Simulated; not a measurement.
# ε₂ of Mg₂Ge: PBE, r²SCAN and LDA compared

Mg₂Ge, cubic, space group Fm3̄m (No. 225), with a = 6.369 Å. The same cell was run with PBE, r²SCAN and LDA on 10 × 10 × 10 k-points with the bands interpolated in between, for independent particles. The plot shows ε₂.

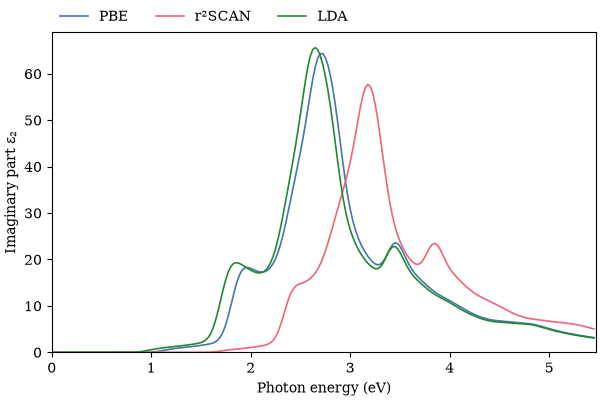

| functional | smallest vertical gap (eV) | ε∞ | one peak of ε₂ (eV) |
| --- | --- | --- | --- |
| PBE | 1.08 | 17.56 | 2.7 |
| r²SCAN | 1.66 | 13.45 | 3.2 |
| LDA | 0.93 | 18.48 | 2.6 |

r²SCAN opens the widest vertical gap, 1.66 eV, 0.73 eV more than LDA, and has the lowest ε∞. Local fields are left out. With PBE the smallest gap of all, 0.13 eV, is indirect; the weak absorption that sets in there needs phonons and is missing here. All of these functionals as a rule give too small a gap.

Unless a measurement is named, the values are calculated.

What the underlying runs cost (SCF, optical response and bands, Mg2Ge, 3 atoms, k-mesh 6×6×6, dense mesh 10×10×10), all on 4 threads of Intel Xeon Platinum 8488C (Sapphire Rapids), shared host:

| level | cutoff | wall time |
| --- | --- | --- |
| LDA | 420 eV | 9.6 s |
| r2SCAN | 500 eV | 16 s |
| PBE | 420 eV | 9.1 s |
